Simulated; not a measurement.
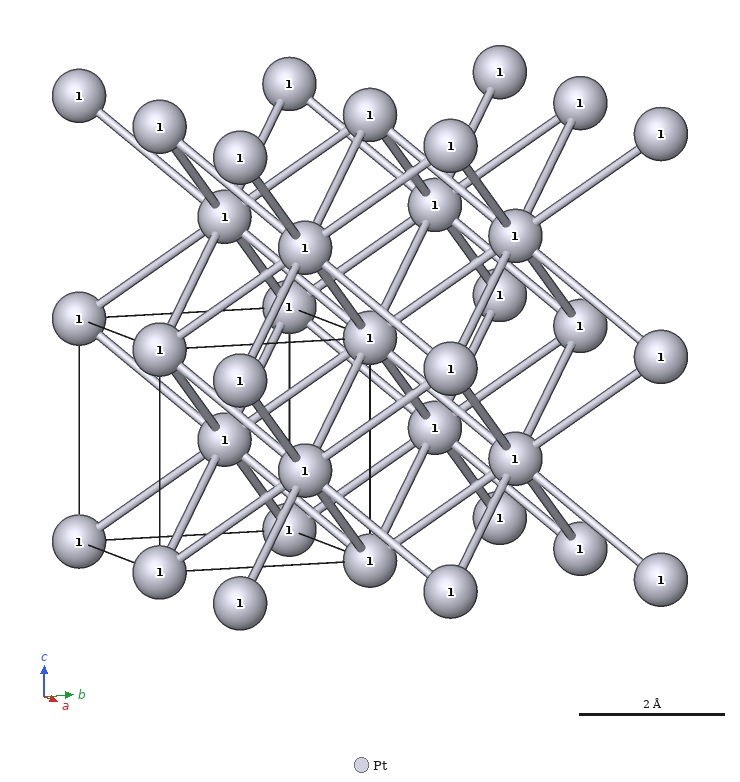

*The input geometry (ball-and-stick view of the cell 2 times as large as that of the calculation, set on its symmetry axes, repeated 2 × 2 × 2, seen slightly off an axis; atoms are numbered from 1 in the order of the input).*

Near neighbours in the crystal (not all of them lie inside the picture): Pt has 8 Pt at 2.70 Å.

**Single-point calculation of Pt**

The run: single-point calculation of Pt (1 atom in the cell). Method and program: DFT, LDA, plane waves, PAW, no spin polarisation.

The structure derives from a Materials Project entry. Some settings of this run were made unusual or wrong on purpose. Figures and captions count atoms from 1; the log counts them from 0 in places.

Input:
```yaml
crystal:
  lattice:
    - [-1.5604567, 1.5604567, 1.5604567]
    - [1.5604567, -1.5604567, 1.5604567]
    - [1.5604567, 1.5604567, -1.5604567]
  atoms:
    - { symbol: Pt, position: [0.0, 0.0, 0.0] }
basis:
  ecutwfc: 520.0
kpoints:
  mp_grid: { grid: [22, 22, 22] }
hamiltonian:
  xc: lda
scf:
  occupations: { method: fixed }
  max_iter: 60
output:
  forces: true
  eigenvalues: true
  stress: true
```

Machine: 1 thread of Arm Neoverse V2, 24 GiB of memory available, shared host.

Launch command:
```bash
dft run input.yaml --threads 1 --pin off --max-ram 2560MiB --backend cpu --events-out ev --progress --plain --runs-dir out
```

Output:
```
Engine: dft, aarch64-unknown-linux-gnu
Pseudopotentials: kind: paw
Pseudopotential: Pt, paw, valence charge 18, recommended cutoff 420 eV (normal), Pt.paw
Functional definition: SPW92
  exchange = slater_x
  correlation = pw_c
Crystal: 1 atoms, lattice volume = 15.199 Å³
Basis set: ecut = 520 eV, 381 PW (Γ)
Bands: 13, of which v1, the nominal top of the filled ones, is band 9 counted from 1 (8 counted from 0)
Symmetry: 48 space group operations
Space group: Im-3m (ITA 229), of the structure as read, at distance tolerance 2.5e-5 Å
k-points: 328 of 10648
Non-local potential: Pt, projectors of the file, l = 0: 3, l = 1: 2, l = 2: 2, l = 3: 1
PAW form: soft (Blöchl's): semilocal exchange-correlation on the pseudo side does not see the compensation charge
PAW frozen core: Pt, regenerated for the run's functional, and the local potential with it (the file was generated under x = pbe(κ = 0.804, μ = 0.2195149727645171), c = pbe(β = 0.06672455060314922))
PAW one-centre angular grid: Pt, 590 points (default); XC on 64 Gauss nodes
Initial density: superposition of atomic densities (neutral atoms: chi_scale 0, normalization atom), corrected by the library's trained network
Initial wavefunctions: pseudopotential atomic-orbital guess
Functional: x = slater, c = lda
SCF iter   1: F=—  HF=-12244.400802 eV  |F-HF|=—  |Δ(HF+E_count)|=         —  Δρ=3.98e-2  dr2=4.28e-2  ethr=1.77e-3  ⟨swp⟩=4.8  Hψ=21669  notcnv=0  defer=636
preconditioner: auto → none  [insulator: Δε(μ)=0.035 eV  Ē_g=14.817 eV  n_scr=0 (ndim 8)  ℏωp=30.1 eV  f_vac=0.000  ε∞_Penn≈5.1]
SCF iter   2: F=—  HF=-12244.386897 eV  |F-HF|=—  |Δ(HF+E_count)|=   1.39e-2  Δρ=1.64e-2  dr2=7.28e-3  ethr=2.38e-4  ⟨swp⟩=1.0  Hψ=6895  notcnv=0  defer=208
SCF iter   3: F=—  HF=-12244.384355 eV  |F-HF|=—  |Δ(HF+E_count)|=   2.54e-3  Δρ=1.52e-3  dr2=3.36e-4  ethr=4.04e-5  ⟨swp⟩=2.6  Hψ=5544  notcnv=0  defer=632
SCF iter   4: F=—  HF=-12244.384241 eV  |F-HF|=—  |Δ(HF+E_count)|=   1.14e-4  Δρ=1.69e-4  dr2=1.77e-6  ethr=1.87e-6  ⟨swp⟩=2.1  Hψ=6698  notcnv=0  defer=585
SCF iter   5: F=—  HF=-12244.384242 eV  |F-HF|=—  |Δ(HF+E_count)|=   1.20e-6  Δρ=4.18e-5  dr2=6.86e-8  ethr=9.85e-9  ⟨swp⟩=2.2  Hψ=7132  notcnv=0
SCF iter   6: F=-12244.384242 eV  HF=-12244.384242 eV  |F-HF|=4.46e-10  |Δ(HF+E_count)|=   7.77e-8  Δρ=4.83e-6  dr2=5.86e-10  ethr=3.81e-10  ⟨swp⟩=3.7  Hψ=19151  notcnv=0
WARN: a fill by count may have filled part of one level: at k-index 52 the highest filled band, 21.399483 eV, and the lowest empty band, 21.399483 eV, stand 3.553e-15 eV apart, within the solve's uncertainty, 3.162e-4 eV. If they are one level, whatever splits it, however little, can move the result. A smearing (`scf.occupations.method` with a `width`) well over the split that the run's distortions make, where the deck can take one, can fill the level evenly. On an open shell (a free atom, a radical) an even fill, a smearing's or one that the run's symmetry operations hold, can lie tenths of an eV above a state that splits the level, and an energy difference taken against it is then off by as much. To look for that state on an open shell, re-run with `crystal.symmetry.detect: false`, without `crystal.symmetry.time_reversal: true` (on a non-collinear deck from a starting moment too), where the deck allows it, and compare the energies; that run can end on one of several states, or fail to converge. If the gap is true, a tighter SCF threshold (`scf.convergence.dr2_threshold`, or `saddle.dr2_threshold`, `phonons.dr2_threshold` by `fd` or `hamiltonian.hubbard.lr.dr2_threshold` where that key governs the SCF) lowers that uncertainty; where it stays it is the eigensolver's: a larger `scf.n_extra_bands` or, on support functions, `scf.eigensolver.kind: davidson` lowers it. See `scf.occupations.method`, Limitations, in the input reference
SCF 1 converged in 6 iterations: F = -12244.384242 eV  dr2 = 5.86e-10
  greatest PAW one-centre occupation: 1.000 electrons in one spin orbital (limit 2), on the Pt atom at site 0 (counted from 0), in its partial waves of l = 0
SCF converged after 6 iterations
Free energy (F): -12244.384242 eV
Harris-Foulkes:  -12244.384242 eV  (|F-HF|=4.46e-10)
Internal energy: -12244.384242 eV  (E = F + TS)
E sigma→0 (E₀):  -12244.384242 eV
Fermi energy:    23.741397 eV
--- Per-component energies (eV) ---
  E_band       = -137.232720
  E_kinetic    = 639.318933
  E_local      = -1480.279374  (includes V_loc(G=0)·N_el)
  E_nonlocal   = 207.551003
  E_hartree    = 547.068189
  E_xc         = -260.427547
  E_vxc        = -302.788222  (∫ρ·V_xc dr)
  E_paw        = -9177.915899  (= ΣΔE_a)
  E_vpaw       = -295.171776  (= ΣTr[D̂ρ^β])
  E_aug_tail   = 0.000103  (compensation charges beyond the density's cutoff)
  E_ewald      = -2720.163520
  E_core_change = 0.463869  (= ΣΔE_core)
  E_smearing   = -0.000000  (= −TS)
  E_closure    = -0.000000  (closes the sum)
  Σ components = -12244.384242   (vs F -12244.384242, Δ=0.00e0)
--- Forces (eV/Å), atoms counted from 1 ---
  atom   1  Pt    -0.00000000    -0.00000000     0.00000000
  max |Σ_I F_I| component: 4.27e-31 eV/Å
--- Stress (GPa, compression-positive) ---
        3.095466      -0.000000      -0.000000
       -0.000000       3.095466      -0.000000
       -0.000000       0.000000       3.095466
  P = ⅓ Tr σ = 3.0955 GPa (30.955 kbar)
--- Band table (eV; the first three rows and the last of 328) ---
  k-point 0: bands = ["-75.6939", "-29.5893", "-29.5893", "-29.5893", "12.5966", "18.9163", "18.9163", "18.9163", "21.5044", "21.5044", "39.6261", "39.6261", "39.6261"]
  k-point 1: bands = ["-75.6932", "-29.5992", "-29.5927", "-29.5892", "12.6849", "18.8804", "18.9163", "18.9882", "21.4562", "21.5068", "39.6724", "39.7147", "39.7562"]
  k-point 2: bands = ["-75.6911", "-29.6279", "-29.6027", "-29.5891", "12.9447", "18.7771", "18.9119", "19.2017", "21.3320", "21.5150", "39.7750", "39.9125", "40.1405"]
  k-point 327: bands = ["-75.6299", "-29.9424", "-29.9424", "-29.9424", "16.0795", "16.0795", "23.2180", "23.2180", "23.2180", "30.2995", "30.2995", "30.2995", "35.7628"]
```

What the run reported:

| quantity | value |
| --- | --- |
| outcome | converged |
| space group (tolerance 0.01 Å) | Im-3m (229) |
| electrons treated | 18 |
| free energy | −12244.3842 eV |
| Fermi energy | 23.741 eV |
| gap on the k-point mesh | none (metallic) |
| pressure | 3.10 GPa |
| largest force (length of the vector) | under 0.001 eV/Å |
| wall time | 4.5 s |
| peak memory | 0.33 GiB |

A setting was made wrong on purpose: fixed occupations whatever the gap (`scf.occupations`). Fixed occupations are valid only where a gap stays open. The run converged all the same; its numbers are those of the faulty input and shouldn't be used. Notes on the run: filled and empty bands overlap.
